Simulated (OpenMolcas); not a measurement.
**Single-point calculation of AlH3**

The run: single-point calculation of AlH3, multiplicity 3, SMILES [AlH3]. Method and program: MC-PDFT (tPBE)/pcseg-0 (OpenMolcas 26.06).

The geometry is that of the parent species in another charge or spin state. The geometry comes from this level: PBE0-D4/def2-TZVP.

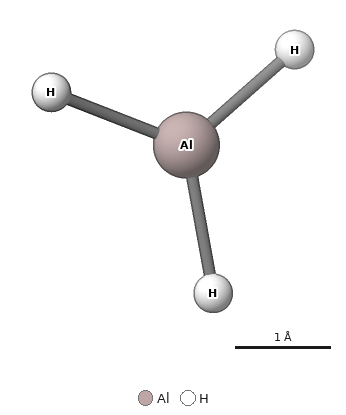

Figure 1. The structure (ball-and-stick view, seen at a tilt). Sticks mark near contacts. Bond lengths as drawn: Al–H 1.59 Å.

Input:
```
* AlH3 MC-PDFT

&gateway
  baslib=$CurrDir
  coord
  4
  bohr
  Al     0.02588925    -0.02796795    -0.00963760
  H      1.19657458     1.26781726     2.42565245
  H     -2.53374479    -1.57225214     0.19861022
  H      1.41616076     0.21864131    -2.65298651
  basis=pcseg-0
  group=NoSym

&seward

&rasscf
  fileorb=$CurrDir/step2.RasOrb
  spin=3
  nactel=6 0 0
  inactive=5
  ras2=7
  orblisting=Nothing

&mcpdft
  ksdft=T:PBE
```

Launch command:
```bash
export MOLCAS_MEM=1860
pymolcas step7.inp > step7.log
```

The program's output:
```
--- Start Module: gateway ---

                                              &GATEWAY

                       available to each process: 1.9 GB of memory, 1 thread

 Basis Set     1 Label: AL.PCSEG-0
 Basis set is read from library:.
 basistype.tbl is not found

 Basis Set     2 Label: H.PCSEG-0
 Basis set is read from library:.
 basistype.tbl is not found

++    Symmetry information:
      ---------------------

                    Character Table for C1

                             E
                    a        1  x, y, xy, Rz, z, xz, Ry, yz, Rx, I
--

++    Basis set information:
      ----------------------

      Basis set label: AL.PCSEG-0.........

      Electronic valence basis set:
      ------------------
      Associated Effective Charge  13.000000 au
      Associated Actual Charge     13.000000 au
      Nuclear Model: Point charge

      Shell  nPrim  nBasis  Cartesian Spherical Contaminant
         s       9       4        X
         p       6       3        X

      Basis set label: H.PCSEG-0.........

      Electronic valence basis set:
      ------------------
      Associated Effective Charge   1.000000 au
      Associated Actual Charge      1.000000 au
      Nuclear Model: Point charge

      Shell  nPrim  nBasis  Cartesian Spherical Contaminant
         s       3       2        X
--

++    Molecular structure info:
      -------------------------

                    ************************************************
                    **** Cartesian Coordinates / bohr, angstrom ****
                    ************************************************

     Center  Label                x              y              z                     x              y              z
        1      AL1              0.025889      -0.027968      -0.009638              0.013700      -0.014800      -0.005100
        2      H2               1.196575       1.267817       2.425652              0.633200       0.670900       1.283600
        3      H3              -2.533745      -1.572252       0.198610             -1.340800      -0.832000       0.105100
        4      H4               1.416161       0.218641      -2.652987              0.749400       0.115700      -1.403900

                    ***************************************
                    *    InterNuclear Distances / bohr    *
                    ***************************************

               1 AL1           2 H2            3 H3            4 H4
    1 AL1      0.000000
    2 H2       2.996698        0.000000
    3 H3       2.996649        5.190471        0.000000
    4 H4       2.996826        5.190526        5.190439        0.000000

                    *******************************************
                    *    InterNuclear Distances / angstrom    *
                    *******************************************

               1 AL1           2 H2            3 H3            4 H4
    1 AL1      0.000000
    2 H2       1.585784        0.000000
    3 H3       1.585759        2.746679        0.000000
    4 H4       1.585852        2.746708        2.746662        0.000000

                    **************************************
                    *    Valence Bond Angles / degree    *
                    **************************************
                          Atom centers                 Phi
                      2 H2       1 AL1      3 H3       120.00
                      2 H2       1 AL1      4 H4       120.00
                      3 H3       1 AL1      4 H4       120.00
--

            Nuclear Potential Energy             13.59219081 au

--- Stop Module: gateway /rc=_RC_ALL_IS_WELL_ ---

--- Start Module: seward ---

                                              &SEWARD

                       available to each process: 1.9 GB of memory, 1 thread

               SEWARD will generate:
                  Multipole Moment integrals up to order  2
                  Kinetic Energy integrals
                  Nuclear Attraction integrals (point charge)
                  One-Electron Hamiltonian integrals
                  Velocity integrals
                  Orbital angular momentum around (  0.0259  -0.0280  -0.0096 )
                  Velocity quadrupole around (  0.0259  -0.0280  -0.0096 )
                  Two-Electron Repulsion integrals

                   Integrals are discarded if absolute value <: 1.00E-14
                   Integral cutoff threshold is set to       <: 1.00E-16

            Nuclear Potential Energy             13.59219081 au

      Basis set specifications :
      Symmetry species         a
      Basis functions           19

--- Stop Module: seward /rc=_RC_ALL_IS_WELL_ ---

--- Start Module: rasscf ---

                                              &RASSCF

                       available to each process: 1.9 GB of memory, 1 thread

      Header of the ONEINT file:
      --------------------------

      OrdInt status: non-squared

      Cartesian coordinates in angstrom:
      -----------------------------------------------------
      No.  Label        X            Y            Z
      -----------------------------------------------------
       1   AL1        0.01370000  -0.01480000  -0.00510000
       2   H2         0.63320000   0.67090000   1.28360000
       3   H3        -1.34080000  -0.83200000   0.10510000
       4   H4         0.74940000   0.11570000  -1.40390000
      -----------------------------------------------------
      Nuclear repulsion energy =   13.59219081

++    Wave function specifications:
      -----------------------------

      Number of closed shell electrons          10
      Number of electrons in active shells       6
      Max number of holes in RAS1 space          0
      Max nr of electrons in RAS3 space          0
      Number of inactive orbitals                5
      Number of active orbitals                  7
      Number of secondary orbitals               7
      Spin quantum number                      1.0
      State symmetry                             1
--

++    Orbital specifications:
      -----------------------

      Symmetry species                           1
                                                 a
      Frozen orbitals                            0
      Inactive orbitals                          5
      Active orbitals                            7
      RAS1 orbitals                              0
      RAS2 orbitals                              7
      RAS3 orbitals                              0
      Secondary orbitals                         7
      Deleted orbitals                           0
      Number of basis functions                 19
--

++    CI expansion specifications:
      ----------------------------

      Number of CSFs                           588
      Number of determinants                   735
      Number of root(s) required                 1
      Root chosen for geometry opt.              1
      CI root used                               1

      highest root included in the CI            1
      max. size of the explicit Hamiltonian    200
--

++    Optimization specifications:
      ----------------------------

      RASSCF algorithm: Conventional
      Maximum number of macro iterations       200
      Maximum number of SX iterations          100
      Threshold for RASSCF energy            1.000E-08
      Threshold for max MO rotation          1.000E-01
      Threshold for max BLB element          1.000E-04
      Level shift parameter                  5.000E-01
      Make Quasi-Newton update
--

      The MO-coefficients are taken from the file:
      step2.RasOrb
      Title: RASSCF average (pseudo-natural) orbitals

      Total molecular charge    0.00

      ************************************************************************************************************************
      *                                            Wave function control section                                             *
      ************************************************************************************************************************

                                         RASSCF iterations: Energy and convergence statistics
                                         ----------------------------------------------------

          iter iter root      energy       change     param      element    value   shift minimum  type update hh:mm:ss
 Nr of preliminary CI iterations:   4
        1   1    3    1  -243.15973649    0.00E+00  -1.44E-04    7  16 1 -3.00E-05   0.21   0.00    SX    NO    0:00:00
        2   1    3    1  -243.15973650   -3.27E-09  -5.70E-05    7  16 1 -9.03E-06   0.21   0.00    SX    NO    0:00:00
        3   1    3    1  -243.15973650   -4.41E-10   2.38E-05    7  16 1 -2.91E-06   0.21   0.00    SX    NO    0:00:00
        4   4    3    1  -243.15973666   -1.65E-07* -7.74E-05    7  16 1  1.65E-05   0.21   0.00    SX    NO    0:00:00
        5   1    3    1  -243.15973666   -1.43E-09  -4.95E-05    7  16 1  5.06E-06   0.21   1.50    QN   YES    0:00:00
      Convergence after  5 iterations
        6   1    3    1  -243.15973666   -2.09E-10  -4.95E-05    3  13 1  5.46E-07   0.21   1.50    QN   YES    0:00:00

      ************************************************************************************************************************
                                                      Wave function printout:
                       occupation of active orbitals, and spin coupling of open shells (u,d: Spin up or down)
      ************************************************************************************************************************

      Note: transformation to natural orbitals
      has been made, which may change the order of the CSFs.

      printout of CI-coefficients larger than  0.05 for root  1
      energy=    -243.159737
      conf/sym  1111111     Coeff  Weight
             1  22uu000  -0.96299 0.92734
            22  u2duu00  -0.05856 0.00343
            24  u2du00u  -0.07893 0.00623
            25  202uu00   0.10868 0.01181
            29  ud2u0u0  -0.06190 0.00383
            37  u2udu00  -0.09463 0.00895
           184  20uu200   0.09298 0.00865
           187  20uu020   0.05188 0.00269
           194  uduudu0  -0.05247 0.00275
           195  uduuud0  -0.07794 0.00607

      Natural orbitals and occupation numbers for root  1
      sym 1:   1.954048   1.927303   1.015040   1.000000   0.061192   0.028066   0.014351

      ************************************************************************************************************************
      *                                                    Final results                                                     *
      ************************************************************************************************************************

++    Final optimization conditions:
      ------------------------------

      Average CI energy                            -243.15973666
      RASSCF energy for state  1                   -243.15973666
      Super-CI energy                                -0.00000000
      RASSCF energy change                            0.00000000
      Max change in MO coefficients              -1.207E-04
      Max non-diagonal density matrix element    -4.950E-05
      Maximum BLB matrix element                  5.456E-07
      (orbital pair   3,  13 in symmetry   1)
      Norm of electronic gradient            1.618E-06
--

      Final state energy(ies):
      ------------------------

::    RASSCF root number  1 Total energy:   -243.15973666
      Von Neumann Entropy (Root   1) =  1.37222

      Mulliken population analysis for root number:  1
      -----------------------------------------------

++    Molecular charges:
      ------------------

      Mulliken charges per centre
      ---------------------------

                AL1     H2      H3      H4
      Total   12.7830  1.1316  1.1316  0.9538

      N-E      0.2170 -0.1316 -0.1316  0.0462

      Total electronic charge=   16.000000

      Total            charge=   -0.000000
--

      Expectation values of various properties for root number:  1
      -----------------------------------------------------------

++    Molecular properties:
      ---------------------

      Charge (e):
                      =   -0.0000
      Dipole Moment (debye):
      Origin of the operator (angstrom)=    0.0137   -0.0148   -0.0051
                   X=  8.2884E-01               Y=  1.4493E-01               Z= -1.5735E+00           Total=  1.7843E+00
      Quadrupole Moment (debye*angstrom):
      Origin of the operator (angstrom)=    0.0137   -0.0148   -0.0051
                  XX= -1.8627E+01              XY=  4.5443E-01              XZ= -2.2070E+00              YY= -1.9972E+01
                  YZ= -2.8565E-01              ZZ= -1.5538E+01
      In traceless form (debye*angstrom)
                  XX= -8.7221E-01              XY=  6.8165E-01              XZ= -3.3104E+00              YY= -2.8890E+00
                  YZ= -4.2847E-01              ZZ=  3.7613E+00
--

      Mulliken spin population analysis for root number:  1
      ---------------------------------------------------

++    Molecular charges:
      ------------------

      Mulliken spin population per centre
      ---------------------------

                AL1     H2      H3      H4
      Total    1.1487  0.0717  0.0717  0.7079

      Total electronic spin=    2.000000
--

      Average orbitals are written to the RASORB file
      Natural orbitals for root   1 are written to the RASORB.1 file
      Spin density orbitals for root   1 are written to the SPDORB.1 file

--- Stop Module: rasscf /rc=_RC_ALL_IS_WELL_ ---

--- Start Module: mcpdft ---

                                              &MCPDFT

                       available to each process: 1.9 GB of memory, 1 thread

 ###############################################################################
 ###    WARNING: Deprecation warning: KSDF should be replaced                ###
 ###    with FUNC keyword                                                    ###
 ###############################################################################

++    Wave function specifications:
      -----------------------------

      Number of closed shell electrons          10
      Number of electrons in active shells       6
      Max number of holes in RAS1 space          0
      Max nr of electrons in RAS3 space          0
      Number of inactive orbitals                5
      Number of active orbitals                  7
      Number of secondary orbitals               7
      Spin quantum number                      1.0
      State symmetry                             1
      Number of CSFs                           588
      Number of RASSCF root(s) available         1
--

++    Orbital specifications:
      -----------------------

      Symmetry species                           1
                                                 a
      Frozen orbitals                            0
      Inactive orbitals                          5
      Active orbitals                            7
      RAS1 orbitals                              0
      RAS2 orbitals                              7
      RAS3 orbitals                              0
      Secondary orbitals                         7
      Deleted orbitals                           0
      Number of basis functions                 19
--

++    MCPDFT specifications:
      ----------------------

      Cholesky decomposition                     Off
      Type of calculation                        MC-PDFT
      On-Top Functional                          T:PBE
      Exchange scaling factor                    1.00
      Correlation scaling factor                 1.00
      Wave function energy weight                0.00
--

      Numerical integration parameters
      --------------------------------
      Radial quadrature type:                         MHL
      Size of radial grid:                            75
      Lebedev angular grid:                           29
      Angular grid pruned with the crowding factor:  3.00E+00
                                 and fading factor:  6.00E+00
      Screening threshold for integral computation:   1.00E-11
      Radial quadrature accuracy:                     1.00E-25
      Maximum batch size:                             128
      AO values are stored on disk

++    DFT functional specifications:
      ------------------------------
      Using Libxc version: 6.2.2
      Please cite the following reference:
      S. Lehtola, C. Steigemann, M. J.T. Oliveira, and M. A.L. Marques.,  SoftwareX 7, 1–5 (2018) doi:10.1016/j.softx.2017.11.002

      * Perdew, Burke & Ernzerhof
        - J. P. Perdew, K. Burke, and M. Ernzerhof.,  Phys. Rev. Lett. 77, 3865 (1996) doi:10.1103/PhysRevLett.77.3865
        - J. P. Perdew, K. Burke, and M. Ernzerhof.,  Phys. Rev. Lett. 78, 1396 (1997) doi:10.1103/PhysRevLett.78.1396
      * Perdew, Burke & Ernzerhof
        - J. P. Perdew, K. Burke, and M. Ernzerhof.,  Phys. Rev. Lett. 77, 3865 (1996) doi:10.1103/PhysRevLett.77.3865
        - J. P. Perdew, K. Burke, and M. Ernzerhof.,  Phys. Rev. Lett. 78, 1396 (1997) doi:10.1103/PhysRevLett.78.1396
--
   File JOBOLD not found -- use JOBIPH.
      The MO-coefficients are taken from the file:
      JOBIPH
 Reference MC-SCF energies taken from JOBIPH

++    MC-PDFT RESULTS, STATE 0001
      ---------------------------

      MCSCF reference energy                                             -243.15973666

      Integrated total density:                                                 16.000
      Integrated alpha density before functional transformation:                 9.000
      Integrated  beta density before functional transformation:                 7.000
      Integrated alpha density  after functional transformation:                 9.615
      Integrated  beta density  after functional transformation:                 6.385
      Integrated alpha tau     before functional transformation:                 0.000
      Integrated  beta tau     before functional transformation:                 0.000
      Integrated alpha tau      after functional transformation:                 0.000
      Integrated  beta tau      after functional transformation:                 0.000
      NOTE:
      Densities after transformation are intermediate quantities
      and should not be interpreted as real spin densities

      Exchange energy scaling factor                                          1.000000
      Correlation energy scaling factor                                       1.000000

      Integrated alpha exchange energy                                      -10.067713
      Integrated beta  exchange energy                                       -8.946525
      Integrated  correlation   energy                                       -0.505227

      Nuclear Repulsion energy                                             13.59219081
      CASSCF contribution energy                                         -224.04456843
      On-top energy                                                       -19.51946454

      Total MCPDFT energy for state   1                                  -243.56403297
--

::    MCPDFT root number  1 Total energy:   -243.56403297

--- Stop Module: mcpdft /rc=_RC_ALL_IS_WELL_ ---

.##################.
.# Happy landing! #.
.##################.

    Timing: Wall=1.96 User=1.58 System=0.37
```

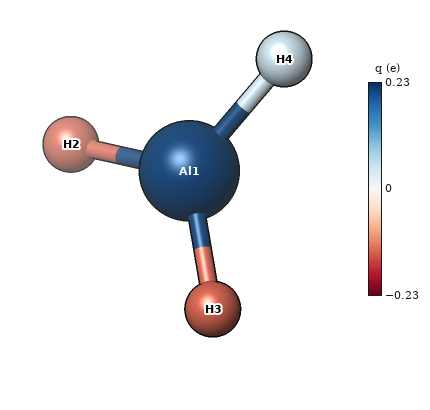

Figure 2. Mulliken charges, as the colour of each atom (ball-and-stick view, seen at a tilt; atoms are numbered from 1 in the order of the input). By element: Al +0.22 and H −0.13 to +0.05 e.

Summary:

```tsv
quantity	value
outcome	converged
total energy	−243.564033 hartree
basis functions	19
dipole moment	1.78 debye
hardware	1 thread of Intel Xeon @ 2.90GHz (Ice Lake), 32 GiB of memory available, shared host
wall time	2.2 s
peak memory	0.37 GiB
```
